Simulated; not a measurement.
**Run report: Hf$_{16}$ClO$_{31}$, geometry relaxation (part 1 of 3)**

System: Hf$_{16}$ClO$_{31}$ (defect cell, 48 atoms in the cell).
Method: DFT PBE, scalar-relativistic, plane waves, PAW, spin-polarised.

The structure derives from a Materials Project entry.

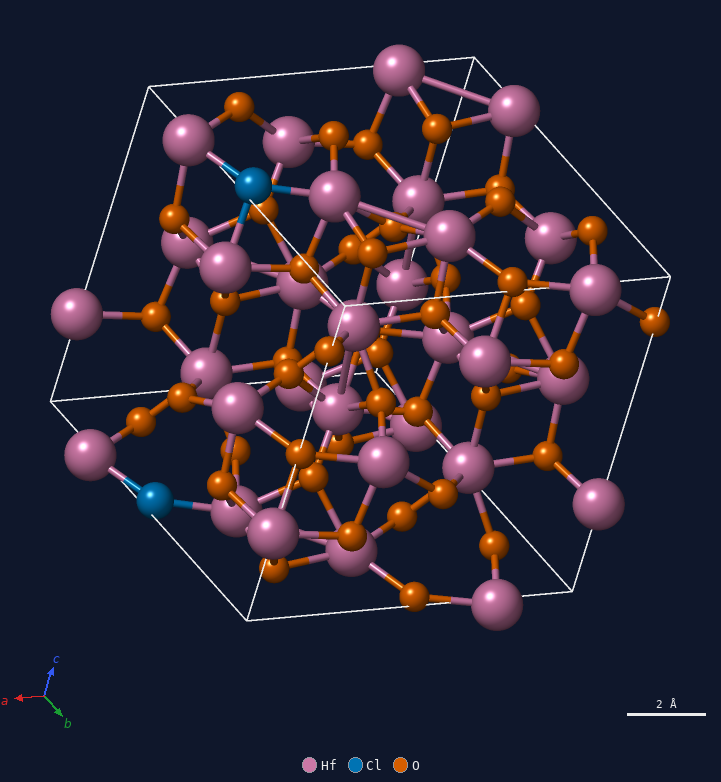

Fig. 1: The structure as given in the input (ball-and-stick view of the cell of the calculation, seen at an oblique angle). An atom can appear more than once, as a periodic image.

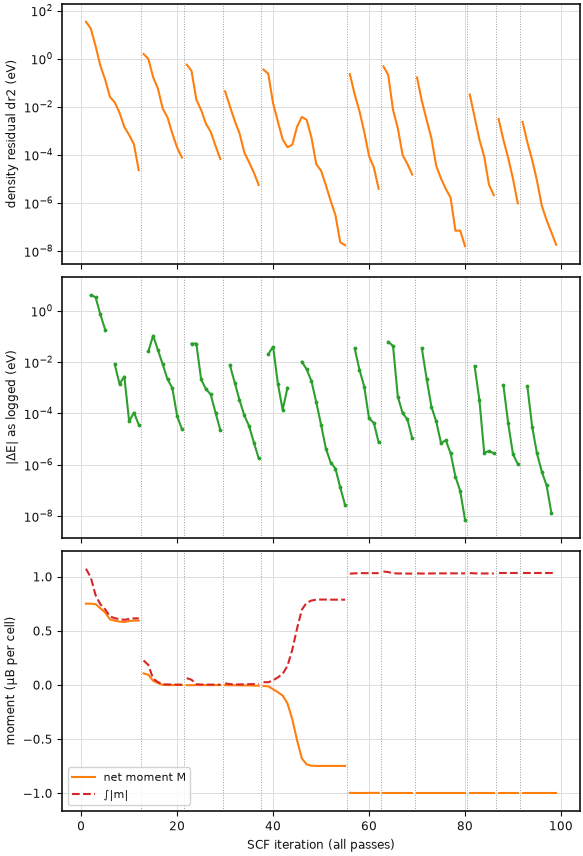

Fig. 2: Convergence of the self-consistent field: density residual dr2, size of the energy change and magnetic moment against the SCF iteration. The dotted lines part the SCF passes of the relaxation: geometry steps, rejected trials and re-solves on a re-selected basis. The 11 passes take 5 to 18 iterations each, 99 in all. The net moment goes from 0.8 to −1.0 μB per cell.

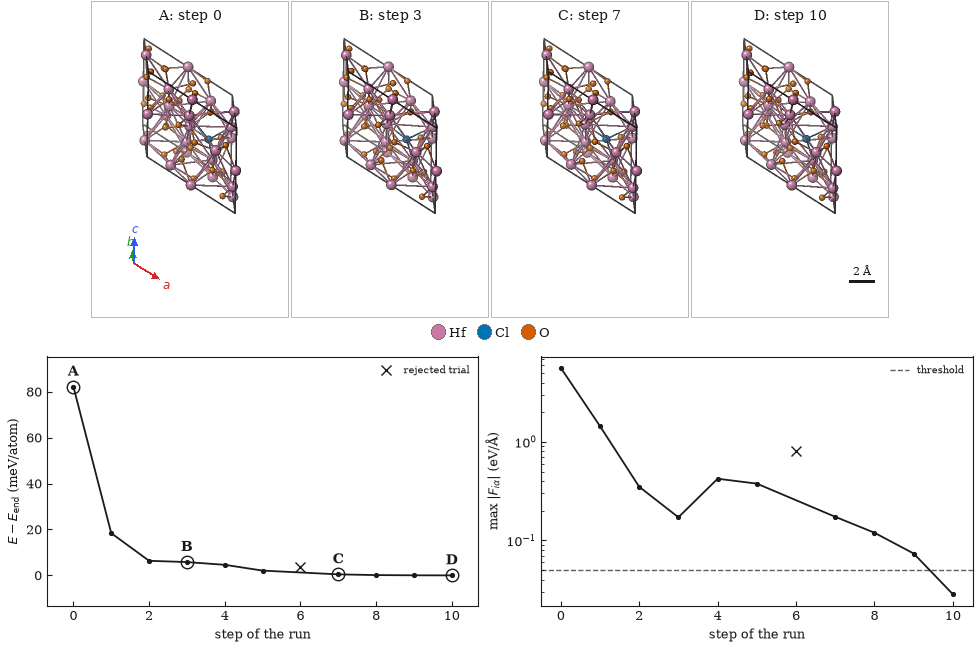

Fig. 3: Frames of the relaxation (ball-and-stick view of the cell of the calculation (origin shifted), seen at an oblique angle) above the curves, on which the letters mark them (the first geometry is step 0 here and step 1 in the log).

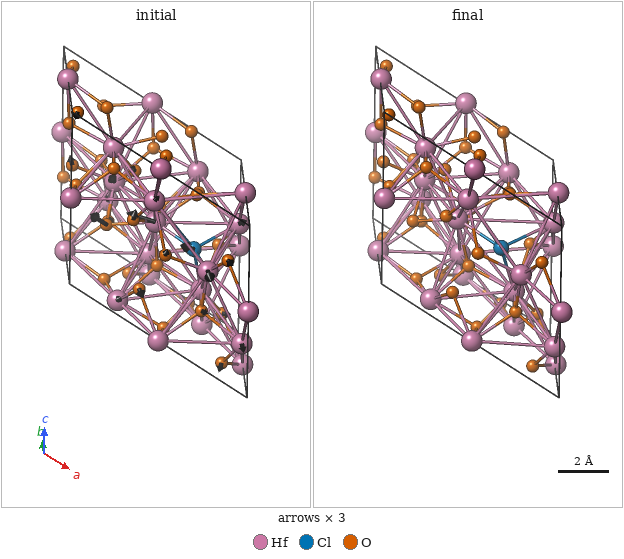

Fig. 4: Before (left) and after (right) the relaxation, at one scale (ball-and-stick view of the cell of the calculation (origin shifted), seen at an oblique angle). The black arrows give the displacements, magnified 3 times. The largest move is that of Hf8, 0.43 Å. By element the largest moves are Hf 0.43 Å, O 0.41 Å, Cl 0.26 Å. The lattice vectors keep their values. Distances before and after: Hf8–Hf10 3.419 → 3.936 Å, Hf4–Hf8 3.370 → 3.771 Å, Hf8–Hf11 3.726 → 3.341 Å, Hf10–Hf13 3.418 → 3.741 Å. Among the angles that change: Hf8–O39–Hf11 129.0° → 109.7°, Hf11–O39–Hf14 120.7° → 135.6°, Hf4–O28–Hf8 106.6° → 118.0°. After 10 geometry steps the energy has fallen by 82.2 meV per atom. Largest force component: 5.6 eV/Å at the start, 0.028 eV/Å at the end. The line search rejected the trial step at point 6 (counted from 0) and went back. (Atoms are counted from 1 in the order of the input.)

The input that produced these results follows, with the program's output.

### Input file
```yaml
crystal:
  lattice:
    - [-5.080319, 5.164867, 4.890884]
    - [5.080319, -5.164867, 4.890884]
    - [5.080319, 5.164867, -4.890884]
  atoms:
    - { symbol: Hf, position: [0.004866, 0.002671, 0.279604] }
    - { symbol: Hf, position: [0.504866, 0.502671, 0.279604] }
    - { symbol: Hf, position: [0.504866, 0.002671, 0.779604] }
    - { symbol: Hf, position: [0.006184163, 0.510029042, 0.7813890129], spin: 0.5 }
    - { symbol: Hf, position: [0.745134, 0.024739, 0.497805] }
    - { symbol: Hf, position: [0.245134, 0.524739, 0.497805] }
    - { symbol: Hf, position: [0.245134, 0.024739, 0.997805] }
    - { symbol: Hf, position: [0.7461582802, 0.5284895307, 0.9958293282], spin: 0.5 }
    - { symbol: Hf, position: [0.723066, 0.225261, 0.220396] }
    - { symbol: Hf, position: [0.2230981063, 0.7281130386, 0.2244372254], spin: 0.5 }
    - { symbol: Hf, position: [0.223066, 0.225261, 0.720396] }
    - { symbol: Hf, position: [0.723066, 0.725261, 0.720396] }
    - { symbol: Hf, position: [0.0280296343, 0.2474522658, 0.0046118925], spin: 0.5 }
    - { symbol: Hf, position: [0.526934, 0.747329, 0.002195] }
    - { symbol: Hf, position: [0.526934, 0.247329, 0.502195] }
    - { symbol: Hf, position: [0.026934, 0.747329, 0.502195] }
    - { symbol: Cl, position: [0.9595361735, 0.4644266387, 0.0044159397], spin: 0.5 }
    - { symbol: O, position: [0.462188, 0.962188, 0.0] }
    - { symbol: O, position: [0.462188, 0.462188, 0.5] }
    - { symbol: O, position: [0.962188, 0.962188, 0.5] }
    - { symbol: O, position: [0.287812, 0.287812, 0.0] }
    - { symbol: O, position: [0.787812, 0.787812, 0.0] }
    - { symbol: O, position: [0.787812, 0.287812, 0.5] }
    - { symbol: O, position: [0.287812, 0.787812, 0.5] }
    - { symbol: O, position: [0.755473, 0.005473, 0.25] }
    - { symbol: O, position: [0.2553206337, 0.5090435939, 0.2531798741] }
    - { symbol: O, position: [0.255473, 0.005473, 0.75] }
    - { symbol: O, position: [0.7585879505, 0.5124563063, 0.7570147281] }
    - { symbol: O, position: [0.494527, 0.244527, 0.25] }
    - { symbol: O, position: [0.9965143191, 0.7424022418, 0.2507875348] }
    - { symbol: O, position: [0.9956904649, 0.2473678722, 0.7521053932] }
    - { symbol: O, position: [0.494527, 0.744527, 0.75] }
    - { symbol: O, position: [0.279557, 0.104325, 0.488417] }
    - { symbol: O, position: [0.779557, 0.604325, 0.488417] }
    - { symbol: O, position: [0.7817679741, 0.1054238996, 0.9882343947] }
    - { symbol: O, position: [0.2816917202, 0.6055042759, 0.9895020285] }
    - { symbol: O, position: [0.9717741158, 0.4597095259, 0.3299549604] }
    - { symbol: O, position: [0.470443, 0.95886, 0.324768] }
    - { symbol: O, position: [0.470443, 0.45886, 0.824768] }
    - { symbol: O, position: [0.970443, 0.95886, 0.824768] }
    - { symbol: O, position: [0.6103805569, 0.2915987292, 0.0100940802] }
    - { symbol: O, position: [0.1135945124, 0.7870294419, 0.0075599894] }
    - { symbol: O, position: [0.115908, 0.29114, 0.511583] }
    - { symbol: O, position: [0.615908, 0.79114, 0.511583] }
    - { symbol: O, position: [0.134092, 0.145675, 0.175232] }
    - { symbol: O, position: [0.634092, 0.645675, 0.175232] }
    - { symbol: O, position: [0.6415204692, 0.1503428523, 0.681255518] }
    - { symbol: O, position: [0.134092, 0.645675, 0.675232] }
magnetization:
  spin_polarized: true
basis:
  ecutwfc: 420
  fft_grid_basis: typed
kpoints:
  mp_grid: { grid: [2, 2, 2] }
hamiltonian:
  xc: pbe
  pseudopotentials: { kind: paw }
scf:
  occupations: { method: gaussian, width: 0.05 }
output:
  forces: true
  stress: false
  eigenvalues: false
  bader: false
  write_density: false
  volumetric_format: npy
  populations: true
relax:
  adjacent_minimum: "off"
  max_steps: 30
  f_tol: 0.05
```

Launched with:
```bash
dft run input.yaml --threads 4 --pin off --max-ram 10240MiB --backend cpu --events-out ev --progress --plain --runs-dir out
```

### Output
```
settings of this run that can trade accuracy for cost: output.eigenvalues: false. Do not mix this run's numbers with those of runs without the same settings; the input reference describes each key
Engine: dft, aarch64-unknown-linux-gnu
Pseudopotentials: kind: paw
Pseudopotential: Hf, paw, valence charge 26, recommended cutoff 420 eV (normal), Hf.paw
Pseudopotential: Cl, paw, valence charge 7, recommended cutoff 420 eV (normal), Cl.paw
Pseudopotential: O, paw, valence charge 6, recommended cutoff 420 eV (normal), O.paw
Functional definition: PBE
  parameter kappa = 0.804
  parameter beta = 0.06672455060314922
  exchange = pbe_x(kappa = kappa, mu = beta*pi^2/3)
  correlation = pbe_c(beta = beta)
Crystal: 48 atoms, lattice volume = 513.331 Å³
Basis set: ecut = 420 eV, 10089 PW (Γ), exchange–correlation on 120×120×120 points (8 copies of the dense FFT grid, shifted against one another)
Bands: 367, of which v1, the nominal top of the filled ones, is band 305 counted from 1 (304 counted from 0)
Symmetry: 1 space group operations
Space group: P1 (ITA 1), of the structure as read, at distance tolerance 8.0e-5 Å
Magnetic group: BNS 1.1 (UNI 1), of the structure as read, at distance tolerance 8.0e-5 Å
k-points: 8
Non-local potential: Hf, projectors of the file, l = 0: 3, l = 1: 2, l = 2: 2, l = 3: 3
Non-local potential: Cl, projectors of the file, l = 0: 2, l = 1: 2, l = 2: 2
Non-local potential: O, projectors of the file, l = 0: 2, l = 1: 2, l = 2: 1
PAW form: soft (Blöchl's): semilocal exchange-correlation on the pseudo side does not see the compensation charge
PAW one-centre angular grid: Hf, 590 points (default); XC on 64 Gauss nodes
PAW one-centre angular grid: Cl, 110 points (default); XC on 64 Gauss nodes
PAW one-centre angular grid: O, 110 points (default); XC on 64 Gauss nodes
Initial density: superposition of atomic densities (chi_scale 0.1, normalization cell, long waves kept (reshape's long-wave potential 0.02 eV rms))
Starting moments: Σ|m| = 2.5 μB on 5 of 48 sites
Initial wavefunctions: pseudopotential atomic-orbital guess
Functional: x = pbe(κ = 0.804, μ = 0.2195149727645171), c = pbe(β = 0.06672455060314922)
SCF iter   1: F=—  HF=-270293.810596 eV  |F-HF|=—  |Δ(HF+E_count)|=         —  Δρ=4.38e-2 (↑4.37e-2 ↓4.38e-2)  dr2=3.43e1  dr2_m=1.22e-1  M=0.750 μB ∫|m|=1.073 μB  β_m=0.30  ethr=3.10e-3  ⟨swp⟩=6.0  Hψ=18078  notcnv=0  defer=376
Mixer restart at iter 1: flushing history
preconditioner: auto → Kerker (q_TF=auto, 2.807 Å⁻¹)  [metal: Δε(μ)=0.008 eV  Ē_g=19.022 eV  σ=0.050 eV  W_gap=0.08  n_scr=192 (ndim 8)  ℏωp=39.4 eV  f_vac=0.000  D(μ)=9.21/eV (n_scr^D=54)]
spin=Collinear: Kerker preconditioning applied to the charge; magnetization (m = ρ↑ − ρ↓) channel mixes plain (no charge-response kernel on spin).
SCF iter   2: F=—  HF=-270289.765263 eV  |F-HF|=—  |Δ(HF+E_count)|=    4.05e0  Δρ=3.08e-2 (↑3.05e-2 ↓3.08e-2)  dr2=1.79e1  dr2_m=6.07e-2  M=0.750 μB ∫|m|=0.993 μB  β_m=0.58  ethr=3.10e-3  ⟨swp⟩=3.0  Hψ=9274  notcnv=0  defer=869
SCF iter   3: F=—  HF=-270286.340839 eV  |F-HF|=—  |Δ(HF+E_count)|=    3.42e0  Δρ=1.15e-2 (↑1.12e-2 ↓1.15e-2)  dr2=3.38e0  dr2_m=3.40e-3  M=0.745 μB ∫|m|=0.829 μB  β_m=0.57  ethr=2.94e-3  ⟨swp⟩=2.2  Hψ=7553  notcnv=0  defer=869
SCF iter   4: F=—  HF=-270285.616524 eV  |F-HF|=—  |Δ(HF+E_count)|=   7.24e-1  Δρ=5.06e-3 (↑5.06e-3 ↓4.84e-3)  dr2=5.06e-1  dr2_m=1.68e-3  M=0.708 μB ∫|m|=0.745 μB  β_m=0.78  ethr=5.55e-4  ⟨swp⟩=3.1  Hψ=11878  notcnv=0  defer=867
SCF iter   5: F=—  HF=-270285.802864 eV  |F-HF|=—  |Δ(HF+E_count)|=   1.86e-1  Δρ=2.09e-3 (↑2.09e-3 ↓2.06e-3)  dr2=1.35e-1  dr2_m=1.16e-4  M=0.668 μB ∫|m|=0.698 μB  β_m=0.75  ethr=8.31e-5  ⟨swp⟩=2.0  Hψ=10845  notcnv=0  defer=867
SCF iter   6: F=—  HF=-270285.763014 eV  |F-HF|=—  |Δ(HF+E_count)|=         —  Δρ=9.65e-4 (↑9.65e-4 ↓6.99e-4)  dr2=2.57e-2  dr2_m=4.93e-4  M=0.605 μB ∫|m|=0.632 μB  β_m=0.75  ethr=2.21e-5  ⟨swp⟩=2.0  Hψ=10869  notcnv=0  defer=867
Mixer restart at iter 6: flushing history
SCF iter   7: F=—  HF=-270285.771224 eV  |F-HF|=—  |Δ(HF+E_count)|=   8.21e-3  Δρ=7.12e-4 (↑7.12e-4 ↓5.98e-4)  dr2=1.52e-2  dr2_m=1.27e-4  M=0.593 μB ∫|m|=0.616 μB  β_m=0.85  ethr=4.22e-6  ⟨swp⟩=2.0  Hψ=10183  notcnv=0  defer=867
SCF iter   8: F=—  HF=-270285.772644 eV  |F-HF|=—  |Δ(HF+E_count)|=   1.42e-3  Δρ=3.10e-4 (↑3.10e-4 ↓2.80e-4)  dr2=5.62e-3  dr2_m=1.41e-5  M=0.585 μB ∫|m|=0.607 μB  β_m=0.76  ethr=2.50e-6  ⟨swp⟩=2.2  Hψ=10270  notcnv=0  defer=867
SCF iter   9: F=—  HF=-270285.769889 eV  |F-HF|=—  |Δ(HF+E_count)|=   2.75e-3  Δρ=1.64e-4 (↑1.64e-4 ↓1.51e-4)  dr2=1.44e-3  dr2_m=1.05e-5  M=0.581 μB ∫|m|=0.601 μB  β_m=0.88  ethr=9.22e-7  ⟨swp⟩=2.0  Hψ=10785  notcnv=0  defer=867
SCF iter  10: F=—  HF=-270285.769939 eV  |F-HF|=—  |Δ(HF+E_count)|=   4.95e-5  Δρ=1.67e-4 (↑1.67e-4 ↓1.38e-4)  dr2=6.71e-4  dr2_m=1.01e-5  M=0.589 μB ∫|m|=0.609 μB  β_m=0.94  ethr=2.37e-7  ⟨swp⟩=2.2  Hψ=11120  notcnv=0  defer=860
SCF iter  11: F=—  HF=-270285.769830 eV  |F-HF|=—  |Δ(HF+E_count)|=   1.09e-4  Δρ=9.14e-5 (↑9.14e-5 ↓8.52e-5)  dr2=2.76e-4  dr2_m=1.71e-6  M=0.593 μB ∫|m|=0.614 μB  β_m=0.92  ethr=1.10e-7  ⟨swp⟩=2.0  Hψ=9632  notcnv=0  defer=860
SCF iter  12: F=-270285.769775 eV  HF=-270285.769794 eV  |F-HF|=1.82e-5  |Δ(HF+E_count)|=   3.67e-5  Δρ=2.34e-5 (↑2.34e-5 ↓2.13e-5)  dr2=2.30e-5  dr2_m=3.60e-7  M=0.594 μB ∫|m|=0.615 μB  ethr=1.03e-8  ⟨swp⟩=2.4  Hψ=18898  notcnv=0
SCF 1 converged in 12 iterations: F = -270285.769775 eV  dr2 = 2.30e-5
  greatest PAW one-centre occupation: 0.999 electrons in one spin orbital (limit 2), on the Hf atom at site 5 (counted from 0), in its partial waves of l = 0
```

Cost: a run of the calculation behind this (48 atoms in its input) needed 20 min (wall time) on 4 threads of Arm Neoverse V2, with a peak memory of 4.9 GiB. The host was shared, and the program was a development build.
